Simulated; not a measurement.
# AlB+ (doublet): inputs that go wrong

2 inputs are run for AlB+ (doublet) as typed; the log has to tell whether the result can be used and what must change.

Program: an electronic-structure code, Gaussian basis. Level of theory: the settings change from run to run. These are calculated values, not measurements.

## (1) The system

The geometry is a PBE0/def2-TZVP stationary point (not a proven minimum) of the parent state, kept for this charge and spin.

2 atoms, charge 1, spin multiplicity 2.

Atoms are counted from 1 here; the program's logs count them from 0.

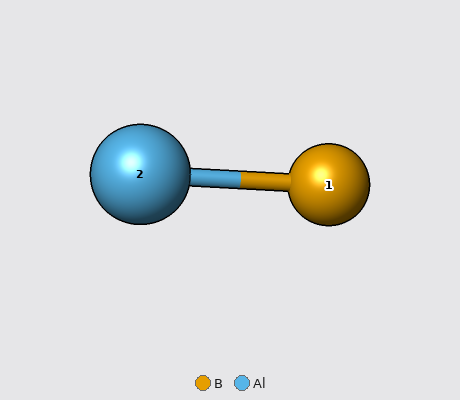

The structure; boron amber, aluminium blue; atoms are numbered from 1 in the order of the file.

## (2) Input 1

in.yaml reads:

```yaml
crystal:
  periodic: [false, false, false]
  atoms:
    - {symbol: B, position_ang: [0.000000, 0.000000, 0.000000]}
    - {symbol: Al, position_ang: [0.000000, 0.000000, 2.023407]}
basis:
  gaussian: {orbitals: STO-3G}
total_charge: 1
magnetization: {spin_polarized: false, initial_magnetization: 1}
correlation: {method: fic_mrcisd_q, electrons: outside_noble_gas, active_space: {window: {electrons: 11, orbitals: 14}}}
scf: {lower_state_search: off}
```

Command:

```console
$ dft run in.yaml --threads 1 --pin off --events-out ev --progress --plain --max-ram 2393MiB
```

Output:

```text
Functional definition: HF
  name "HF"
  cite "Fock, Z. Phys. 61, 126 (1930) doi:10.1007/BF01340294"
  parent pbe
  exchange = exact_x
  correlation = 0
these checks for a lower state are left out or cut short: stability, starts, cluster_reference, orbital_swaps, neighbouring_geometries, increment
153 factors; integrals over basis functions are off by at most 1.6e-4 eV
mean field evaluation 1: about -7156.2172 eV, gradient 9.0e0 eV
mean field evaluation 2: about -7156.2227 eV, gradient 9.0e0 eV
mean field evaluation 4: about -7157.0078 eV, gradient 1.5e0 eV
mean field evaluation 8: about -7157.0601 eV, gradient 2.5e-3 eV
mean field -7157.06008771 eV, -263.0171069936 hartree, gradient 3.2e-6 eV, S^2 0.750000; 0 other end points of the search recorded, 0 dependent functions left out
reference -7157.06008771 eV, -263.0171069936 hartree; 9, 8 occupied and 5, 6 virtual orbitals, 153 factors
Error: 11 electrons in 14 orbitals form no window around the highest filled level of the reference
```

Wall time 0.09 s (1 thread of Intel Xeon Platinum 8488C, shared host).

What is wrong: The run stopped with an error. The active window can't be built from these electrons and orbitals. Cure: choose counts that fit the spin, the electrons and the basis.

## (3) Input 2

in.yaml reads:

```yaml
crystal:
  periodic: [false, false, false]
  atoms:
    - {symbol: B, position_ang: [0.000000, 0.000000, 0.000000]}
    - {symbol: Al, position_ang: [0.000000, 0.000000, 2.023407]}
basis:
  gaussian: {orbitals: cc-pVDZ}
total_charge: 1
magnetization: {spin_polarized: false, initial_magnetization: 1}
correlation: {active_space: {window: {electrons: 40, orbitals: 30}}}
scf: {lower_state_search: full}
```

The command is unchanged.

Output:

```text
Functional definition: HF
  name "HF"
  cite "Fock, Z. Phys. 61, 126 (1930) doi:10.1007/BF01340294"
  parent pbe
  exchange = exact_x
  correlation = 0
315 factors; integrals over basis functions are off by at most 8.9e-4 eV
mean field evaluation 1: about -7242.2194 eV, gradient 5.8e0 eV
mean field evaluation 2: about -7242.2736 eV, gradient 5.8e0 eV
mean field evaluation 4: about -7242.6029 eV, gradient 1.2e0 eV
mean field evaluation 8: about -7242.6546 eV, gradient 1.2e-1 eV
mean field evaluation 16: about -7242.6615 eV, gradient 3.3e-1 eV
mean field evaluation 32: about -7242.6479 eV, gradient 8.8e-1 eV
mean field evaluation 64: about -7242.6549 eV, gradient 1.4e-6 eV
mean field evaluation 96: about -7242.6804 eV, gradient 1.3e-1 eV
mean field evaluation 128: about -7242.6549 eV, gradient 1.3e-5 eV
mean field evaluation 160: about -7241.8191 eV, gradient 8.8e0 eV
mean field evaluation 192: about -7242.6129 eV, gradient 3.0e-6 eV
mean field evaluation 224: about -7242.5700 eV, gradient 6.3e-1 eV
mean field evaluation 256: about -7242.5264 eV, gradient 1.4e0 eV
mean field -7242.68360237 eV, -266.1637131199 hartree, gradient 1.6e-6 eV, S^2 0.750000; 17 other end points of the search recorded, 0 dependent functions left out
reference -7242.68360237 eV, -266.1637131199 hartree; 9, 8 occupied and 23, 24 virtual orbitals, 315 factors
Error: 40 electrons in 30 orbitals form no window around the highest filled level of the reference
```

It took 0.63 s on 1 thread of Intel Xeon Platinum 8488C, shared host.

Diagnosis: The run stopped with an error. The active window can't be built from these electrons and orbitals. To mend it, choose counts that fit the spin, the electrons and the basis.

## (4) How the runs ended

```csv
input,level,ended,cause,time
1,"MRCISD+Q(11,14)/STO-3G",stopped by an error,the active window can't be built from these electrons and orbitals,0.09 s
2,"CASSCF(40,30)/cc-pVDZ",stopped by an error,the active window can't be built from these electrons and orbitals,0.63 s
```

2 stopped by an error.
